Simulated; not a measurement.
## Zn4O5: geometry relaxation (part 2 of 4)

The same run, continued: Zn4O5 (slab, 27 atoms in the cell); DFT PBE+D3(BJ), scalar-relativistic, plane waves, PAW, no spin polarisation; cutoff 420 eV, 3×3×1 k-mesh, Gaussian smearing of 0.05 eV. The structure derives from an entry of the Crystallography Open Database. The input holds or restrains some coordinates. It belongs to a series of runs on one base structure; here: 1 O3 a cell, tilted, over a hollow Zn-O-Zn site.

### Log, continued
```
relax step  20: F+E_penalty+E_count = -48336.32910118 eV  Δ(F+E_penalty+E_count) = -9.987e-3 eV  max|allowed force component| = 2.105e-1 eV/Å  Δτ_max = 0.1946 Å  (7 SCF iters, dr2 threshold 8.22e-5 eV, accepted)
SCF 21 converged in 7 iterations: F = -48336.340584 eV  dr2 = 8.27e-6
relax step  21: F+E_penalty+E_count = -48336.34058389 eV  Δ(F+E_penalty+E_count) = -1.148e-2 eV  max|allowed force component| = 1.838e-1 eV/Å  Δτ_max = 0.1348 Å  (7 SCF iters, dr2 threshold 2.27e-5 eV, accepted)
SCF 22 converged in 6 iterations: F = -48336.341959 eV  dr2 = 4.10e-6
relax step  22: F+E_penalty+E_count = -48336.34195869 eV  Δ(F+E_penalty+E_count) = -1.375e-3 eV  max|allowed force component| = 3.052e-2 eV/Å  Δτ_max = 0.0123 Å  (6 SCF iters, dr2 threshold 1.73e-5 eV, accepted)
iter 1 solved again at ethr=1.83e-9 eV; its pass at ethr=3.10e-3 eV (dr2=4.27e-6 eV) is discarded
SCF iter   1: F=—  HF=-48336.342034 eV  |F-HF|=—  |Δ(HF+E_count)|=         —  Δρ=3.09e-5  dr2=4.28e-6  ethr=1.83e-9  p=-0.150 e·Å  D=-3.06e-2 V/Å  ΔV_dip=0.79 eV  dr2_dipole=7.30e-8  V_vac-E_F(+/−)=5.76/4.97 eV  ⟨swp⟩=1.0  Hψ=1700  notcnv=0
efield: sawtooth ramp at fractional position 0.9757 (handed on by an earlier solve), width 0.0400; the density the first Hamiltonian is built on has a dipole p = -0.150 e·Å; the dipole correction subtracts the counter field D = -3.06e-2 V/Å, which shifts the + side's vacuum level by +0.79 eV against the − side's; the planar-averaged density in the ramp window peaks in size at 4.6e-6 e/Å³
preconditioner: auto → Resta (q_TF=auto, 2.185 Å⁻¹)  ε∞=3.6  [insulator: Δε(μ)=0.293 eV  Ē_g=11.764 eV  σ=0.050 eV  W_gap=1.00  n_scr=152 (ndim 8)  ℏωp=19.1 eV  f_vac=0.612  D(μ)=0.00/eV (n_scr^D=0)  ε∞_Penn≈3.6  vacuum switching on, ρ_ref=1.0e-2 e/Å³]
SCF iter   2: F=—  HF=-48336.341959 eV  |F-HF|=—  |Δ(HF+E_count)|=   7.50e-5  Δρ=1.73e-5  dr2=2.13e-6  ethr=1.83e-9  p=-0.150 e·Å  D=-3.06e-2 V/Å  ΔV_dip=0.79 eV  dr2_dipole=3.84e-8  V_vac-E_F(+/−)=5.76/4.97 eV  ⟨swp⟩=2.0  Hψ=1199  notcnv=0
SCF iter   3: F=—  HF=-48336.341960 eV  |F-HF|=—  |Δ(HF+E_count)|=   5.99e-7  Δρ=2.09e-5  dr2=4.47e-6  ethr=9.10e-10  p=-0.150 e·Å  D=-3.06e-2 V/Å  ΔV_dip=0.79 eV  dr2_dipole=2.40e-7  V_vac-E_F(+/−)=5.76/4.97 eV  ⟨swp⟩=2.0  Hψ=1192  notcnv=0
SCF iter   4: F=—  HF=-48336.341960 eV  |F-HF|=—  |Δ(HF+E_count)|=   1.73e-7  Δρ=9.68e-6  dr2=1.04e-6  ethr=9.10e-10  p=-0.150 e·Å  D=-3.06e-2 V/Å  ΔV_dip=0.79 eV  dr2_dipole=3.54e-8  V_vac-E_F(+/−)=5.76/4.97 eV  ⟨swp⟩=2.0  Hψ=1168  notcnv=0
SCF iter   5: F=-48336.341960 eV  HF=-48336.341960 eV  |F-HF|=1.96e-8  |Δ(HF+E_count)|=   6.54e-8  Δρ=2.87e-6  dr2=6.94e-8  ethr=4.27e-11  p=-0.150 e·Å  D=-3.06e-2 V/Å  ΔV_dip=0.79 eV  dr2_dipole=7.03e-12  V_vac-E_F(+/−)=5.76/4.97 eV  ⟨swp⟩=6.8  Hψ=3419  notcnv=0
SCF 23 converged in 5 iterations: F = -48336.341960 eV  dr2 = 6.94e-8
relax step  23: F+E_penalty+E_count = -48336.34195966 eV  Δ(F+E_penalty+E_count) = -9.687e-7 eV  max|allowed force component| = 3.042e-2 eV/Å  Δτ_max = 0.0000 Å  (5 SCF iters, accepted)
```

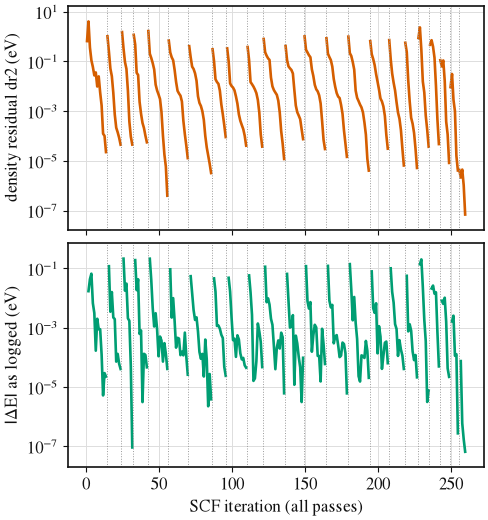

Convergence of the self-consistent field: density residual dr2 and size of the energy change against the SCF iteration. The dotted lines part the SCF passes of the relaxation: geometry steps, rejected trials and re-solves on a re-selected basis. The 23 passes take 5 to 16 iterations each, 260 in all.

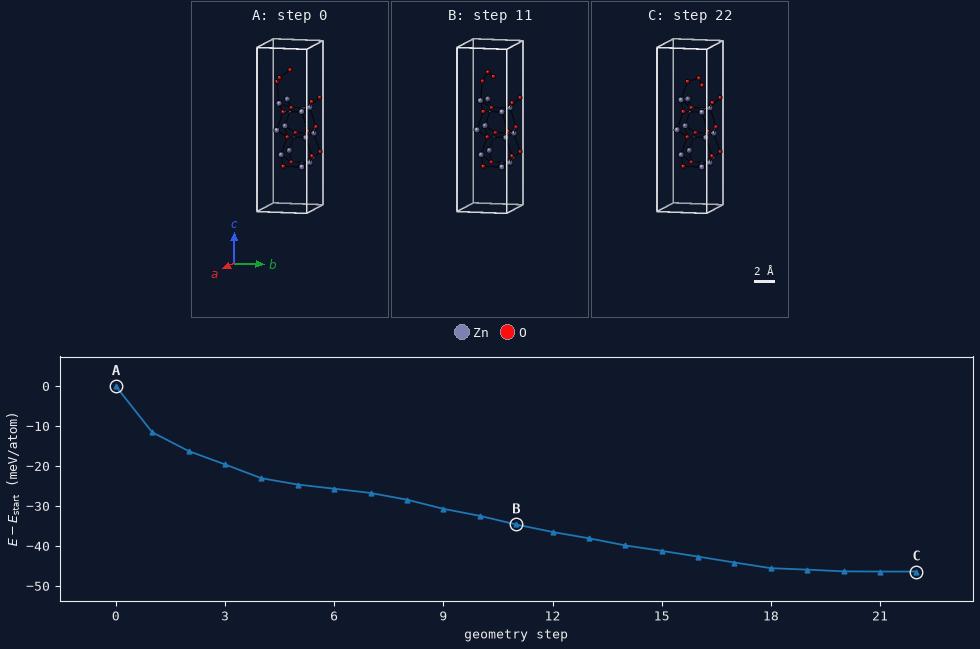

Frames of the restrained relaxation (ball-and-stick view of the cell of the calculation, with the vacuum cut short (origin shifted), seen slightly off an axis) above the curves, on which the letters mark them (the first geometry is step 0 here and step 1 in the log).

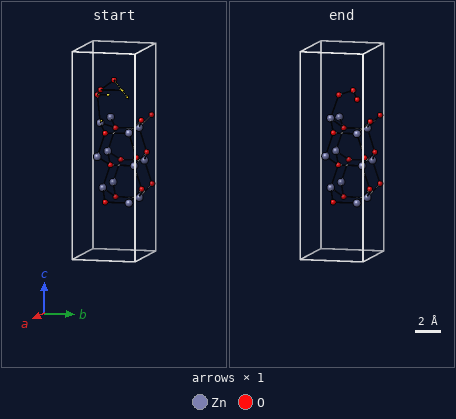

Before (left) and after (right) the restrained relaxation, at one scale (ball-and-stick view of the cell of the calculation, with the vacuum cut short (origin shifted), seen slightly off an axis). The yellow arrows give the displacements, at true length. After 22 geometry steps the energy has fallen by 46.4 meV per atom. Largest force component left free by the constraints: 2.3 eV/Å at the start, 0.03 eV/Å at the end. O25 moves most: 2.25 Å. By element the largest moves are O 2.25 Å, Zn 0.42 Å. The lattice vectors keep their values. Among the contacts that change: Zn21–O27 2.435 → 2.022 Å, O26–O27 1.234 → 1.377 Å, O25–O26 1.360 → 1.262 Å, Zn21–O23 1.859 → 1.942 Å. Among the angles that change: O23–Zn21–O27 68.5° → 109.0°, Zn21–O27–O26 87.1° → 117.8°, Zn13–O19–Zn21 99.3° → 111.4°. (Atoms are counted from 1 in the order of the input.)

```
SCF converged after 5 iterations
Free energy (F): -48336.341960 eV
Harris-Foulkes:  -48336.341960 eV  (|F-HF|=1.96e-8)
Internal energy: -48336.341958 eV  (E = F + TS)
E sigma→0 (E₀):  -48336.341959 eV
Entropy (-TS):   -0.000001 eV (-0.000 meV/atom)
Fermi energy:    -0.928275 eV
Dipole field:    D = -0.030629 V/Å  (p = -0.150281 e·Å, saw-weighted, corrected)
Work function:   Φ+ = 5.7647 eV   Φ− = 4.9699 eV
Levels:          The Fermi level and band energies are counted from a zero that moves with the ramp; work functions are not
--- Per-component energies (eV) ---
  E_band       = -1650.993820
  E_kinetic    = 4172.625762
  E_local      = -288100.864485  (includes V_loc(G=0)·N_el)
  E_nonlocal   = 8149.599990
  E_hartree    = 140757.069272
  E_xc         = -2731.761230
  E_vxc        = -2008.455407  (∫ρ·V_xc dr)
  E_paw        = -24346.945481  (= ΣΔE_a)
  E_vpaw       = -5369.564954  (= ΣTr[D̂ρ^β])
  E_aug_tail   = 0.031816  (compensation charges beyond the density's cutoff)
  E_efield     = 0.002302  (sawtooth field / dipole correction)
  E_vefield    = -8.511179  (∫n·V_field dr)
  E_ewald      = 113768.198253
  E_disp       = -4.298157  (pairwise vdW)
  E_smearing   = -0.000001  (= −TS)
  E_closure    = 0.000000  (closes the sum)
  Σ components = -48336.341960   (vs F -48336.341960, Δ=0.00e0)
--- Forces (eV/Å), atoms counted from 1 ---
  atom   1  Zn    -0.00190564    -1.35074373     1.13660662
  atom   2  Zn     0.00092984    -1.34873401     1.13329615
  atom   3  O      0.00155723     0.71988641     0.12224798
  atom   4  O     -0.00066941     0.71763372     0.12718727
  atom   5  Zn    -0.00827719     0.67454194    -0.79638977
  atom   6  Zn     0.00673515     0.67509192    -0.81043362
  atom   7  O      0.00957524     0.06423431    -0.96190316
  atom   8  O     -0.00428117     0.06406659    -0.97028526
  atom   9  Zn     0.00264167    -0.18273999     0.20880391
  atom  10  Zn     0.01451497    -0.18082314     0.20809409
  atom  11  O     -0.06051595     0.03399848     0.38112545
  atom  12  O      0.03866938     0.09655908     0.21877061
  atom  13  Zn     0.00652687    -0.00539253    -0.00536691
  atom  14  Zn    -0.00042017    -0.00388336     0.00224389
  atom  15  O      0.00407832     0.00174508     0.00283326
  atom  16  O      0.00236857     0.00367227     0.00232639
  atom  17  Zn    -0.00497318     0.01195405    -0.00743504
  atom  18  Zn    -0.00629614     0.00652398    -0.00188997
  atom  19  O      0.00369012     0.00503281     0.00490570
  atom  20  O     -0.00869315    -0.00278801     0.00264469
  atom  21  Zn     0.00099405    -0.00748048    -0.01268298
  atom  22  Zn     0.00775817    -0.01779561     0.00813213
  atom  23  O     -0.00056506     0.00486637    -0.00134781
  atom  24  O      0.00230786     0.01416660     0.00838585
  atom  25  O     -0.00791382     0.01963288     0.01773473
  atom  26  O      0.03042030     0.00553510    -0.02492782
  atom  27  O     -0.02814368    -0.01857227     0.00725362
  max |Σ_I F_I| component: 1.88e-4 eV/Å
--- Band table (eV; the first three rows and the last of 5) ---
  k-point 0: bands = ["-28.3584", "-21.5600", "-19.3071", "-19.1126", "-18.9385", "-18.8004", "-18.7768", "-18.5538", "-18.5115", "-18.4731", "-18.4054", "-17.9202", "-17.4051", "-17.2269", "-14.9179", "-9.9897", "-9.0773", "-8.9988", "-7.5391", "-7.3480", "-7.3382", "-7.3170", "-7.2351", "-7.2136", "-7.1987", "-7.1324", "-7.1170", "-7.0574", "-7.0126", "-6.9714", "-6.9334", "-6.9325", "-6.9040", "-6.8630", "-6.7525", "-6.7280", "-6.7064", "-6.6864", "-6.6300", "-6.6075", "-6.6055", "-6.5817", "-6.5683", "-6.5583", "-6.5484", "-6.4799", "-6.4740", "-6.4137", "-6.3918", "-6.3520", "-6.2514", "-6.1909", "-6.1524", "-6.1297", "-6.1264", "-6.0917", "-6.0081", "-5.9851", "-5.9531", "-5.9447", "-5.9171", "-5.8943", "-5.8763", "-5.8651", "-5.8487", "-5.8340", "-5.7837", "-5.7385", "-5.7154", "-5.6866", "-5.5674", "-5.5593", "-5.5376", "-5.4629", "-5.4219", "-5.4025", "-5.3697", "-5.3411", "-5.3391", "-5.3182", "-5.1997", "-5.1783", "-5.0466", "-4.9407", "-4.9239", "-4.5240", "-4.4873", "-4.4350", "-4.2971", "-4.2312", "-4.1422", "-4.0728", "-3.9973", "-3.8902", "-3.7229", "-3.4967", "-3.3749", "-3.3260", "-3.1060", "-3.0519", "-2.9219", "-2.7513", "-2.6978", "-2.6462", "-2.3837", "-2.3449", "-2.3101", "-2.2064", "-2.1537", "-1.8952", "-1.8888", "-1.7393", "-1.7129", "-1.5711", "-1.4333", "-1.3988", "-1.0737", "-0.7803", "-0.2353", "0.9588", "2.3803", "2.4336", "3.5963", "3.7626", "4.0813", "4.3851", "4.4454", "4.5180", "4.6570", "4.7518", "5.0948", "5.2442", "5.3982", "5.7631", "5.9194", "6.0227", "6.2793", "6.2981", "6.3871", "6.4847", "6.5769", "6.7291", "6.8494", "7.0690"]
  k-point 1: bands = ["-28.3571", "-21.5721", "-19.2004", "-19.0483", "-18.9115", "-18.7651", "-18.7415", "-18.6724", "-18.5294", "-18.4973", "-18.4421", "-17.9303", "-17.4270", "-17.2175", "-14.9199", "-9.9967", "-9.1029", "-8.9532", "-7.6034", "-7.4445", "-7.3831", "-7.3470", "-7.3463", "-7.3262", "-7.3162", "-7.2889", "-7.2628", "-7.1745", "-7.1351", "-7.1161", "-7.0612", "-7.0322", "-6.8931", "-6.8662", "-6.8581", "-6.8295", "-6.7803", "-6.7745", "-6.7521", "-6.7106", "-6.6681", "-6.6487", "-6.6359", "-6.5991", "-6.5886", "-6.5639", "-6.5009", "-6.4607", "-6.4258", "-6.4064", "-6.3888", "-6.3425", "-6.2726", "-6.2536", "-6.2212", "-6.1957", "-6.1335", "-6.1181", "-5.9682", "-5.9678", "-5.9518", "-5.9255", "-5.8526", "-5.8331", "-5.7959", "-5.7598", "-5.7045", "-5.6859", "-5.6449", "-5.6408", "-5.6082", "-5.5830", "-5.5446", "-5.5354", "-5.4899", "-5.3868", "-5.3503", "-5.3242", "-5.1341", "-5.0955", "-5.0468", "-4.9421", "-4.9022", "-4.7420", "-4.6785", "-4.5968", "-4.3993", "-4.2819", "-4.1781", "-3.7590", "-3.6257", "-3.5314", "-3.4095", "-3.2963", "-3.2557", "-3.2117", "-3.1475", "-3.0613", "-3.0228", "-2.8859", "-2.7977", "-2.7097", "-2.6237", "-2.5766", "-2.5526", "-2.4929", "-2.4196", "-2.2605", "-2.2284", "-2.1656", "-2.1388", "-2.0478", "-1.7075", "-1.6964", "-1.6161", "-1.4647", "-1.2086", "-0.7567", "0.8361", "1.7680", "2.6250", "2.8135", "3.3764", "3.5391", "3.8505", "4.1740", "4.2938", "4.4591", "4.5364", "4.7951", "4.9786", "5.0417", "5.1734", "5.3363", "5.5233", "5.7823", "5.7970", "6.0724", "6.3980", "6.5858", "6.7328", "6.8438", "6.9977", "7.1653"]
  k-point 2: bands = ["-28.3584", "-21.5600", "-19.2188", "-19.0447", "-19.0304", "-18.8804", "-18.7385", "-18.6075", "-18.5168", "-18.4548", "-18.3981", "-17.9253", "-17.3616", "-17.2725", "-14.9176", "-9.9886", "-9.0783", "-8.9976", "-7.4159", "-7.4031", "-7.3605", "-7.3407", "-7.2745", "-7.1955", "-7.1384", "-7.0956", "-7.0834", "-7.0145", "-6.9740", "-6.9556", "-6.9443", "-6.9263", "-6.8514", "-6.8341", "-6.7925", "-6.7504", "-6.7293", "-6.7050", "-6.6886", "-6.6770", "-6.6436", "-6.6145", "-6.5914", "-6.5708", "-6.5450", "-6.5009", "-6.4554", "-6.4078", "-6.3631", "-6.2938", "-6.2741", "-6.2046", "-6.1683", "-6.1102", "-6.0830", "-6.0729", "-6.0364", "-6.0155", "-5.9776", "-5.9529", "-5.9121", "-5.8753", "-5.8622", "-5.8313", "-5.7947", "-5.7574", "-5.7436", "-5.7219", "-5.6585", "-5.6341", "-5.6057", "-5.5613", "-5.5189", "-5.5046", "-5.4663", "-5.4370", "-5.4169", "-5.3679", "-5.3405", "-5.2666", "-5.2180", "-5.1605", "-5.0442", "-4.9477", "-4.8215", "-4.6127", "-4.5348", "-4.4129", "-4.2498", "-4.1632", "-4.0155", "-3.9315", "-3.8438", "-3.7110", "-3.5816", "-3.5505", "-3.4515", "-3.3822", "-3.2681", "-3.1722", "-3.0633", "-2.8423", "-2.7600", "-2.5785", "-2.4938", "-2.4524", "-2.3058", "-2.2189", "-2.1623", "-2.0393", "-1.9910", "-1.9123", "-1.7641", "-1.6845", "-1.6108", "-1.5708", "-1.4453", "-0.7206", "0.4904", "1.5076", "1.6177", "2.7244", "2.9897", "3.5838", "3.9228", "4.3045", "4.5684", "4.9731", "5.1298", "5.2441", "5.4451", "5.5243", "5.7590", "5.9339", "6.0252", "6.2740", "6.2831", "6.3508", "6.4258", "6.6195", "6.6864", "6.7482", "6.8420", "6.8956"]
  k-point 4: bands = ["-28.3571", "-21.5721", "-19.1293", "-18.9861", "-18.9795", "-18.8295", "-18.7106", "-18.6307", "-18.5939", "-18.5251", "-18.4266", "-17.9430", "-17.3760", "-17.2713", "-14.9194", "-9.9965", "-9.1038", "-8.9523", "-7.4766", "-7.4391", "-7.4018", "-7.3837", "-7.3413", "-7.2970", "-7.2933", "-7.2749", "-7.2458", "-7.1866", "-7.1128", "-7.0447", "-7.0320", "-6.9914", "-6.9634", "-6.8815", "-6.8647", "-6.8452", "-6.8285", "-6.8081", "-6.7579", "-6.7302", "-6.6990", "-6.6710", "-6.6552", "-6.6379", "-6.6104", "-6.5830", "-6.5452", "-6.5241", "-6.4895", "-6.4461", "-6.4173", "-6.3456", "-6.3110", "-6.2300", "-6.1790", "-6.1231", "-6.0682", "-6.0398", "-5.9783", "-5.9663", "-5.9486", "-5.9231", "-5.8487", "-5.8255", "-5.7956", "-5.7784", "-5.7673", "-5.7196", "-5.6960", "-5.6545", "-5.6452", "-5.5890", "-5.5660", "-5.5198", "-5.4703", "-5.4227", "-5.3735", "-5.3625", "-5.0274", "-4.9165", "-4.8400", "-4.7415", "-4.6265", "-4.5369", "-4.5146", "-4.3662", "-4.2995", "-4.2171", "-4.0322", "-3.9611", "-3.8267", "-3.6294", "-3.4479", "-3.3922", "-3.3634", "-3.2640", "-3.1733", "-3.1045", "-3.0630", "-2.9984", "-2.9423", "-2.8180", "-2.7819", "-2.7011", "-2.5317", "-2.4953", "-2.4022", "-2.3136", "-2.2399", "-2.2239", "-2.1040", "-2.0387", "-1.9848", "-1.7719", "-1.7001", "-1.6423", "-1.4990", "-0.7596", "1.2027", "1.9888", "2.2251", "3.0624", "3.3139", "3.5797", "4.0167", "4.0741", "4.4427", "4.7271", "4.8533", "4.9902", "5.1521", "5.3134", "5.4400", "5.5561", "5.9029", "5.9507", "6.1217", "6.2397", "6.5302", "6.6413", "6.7708", "6.8572", "6.9708", "7.0544"]
```

Run time: the PBE+D3(BJ) relaxation behind this (27 atoms in its input) took 5.2 min of wall time on 4 threads of Intel Xeon 6975P-C (Granite Rapids), with a peak memory of 2.7 GiB. The command was `dft run input.yaml --threads 4 --pin off --max-ram 10240MiB --backend cpu --events-out ev --progress --plain --runs-dir out`. The host was shared, and the program was a development build.
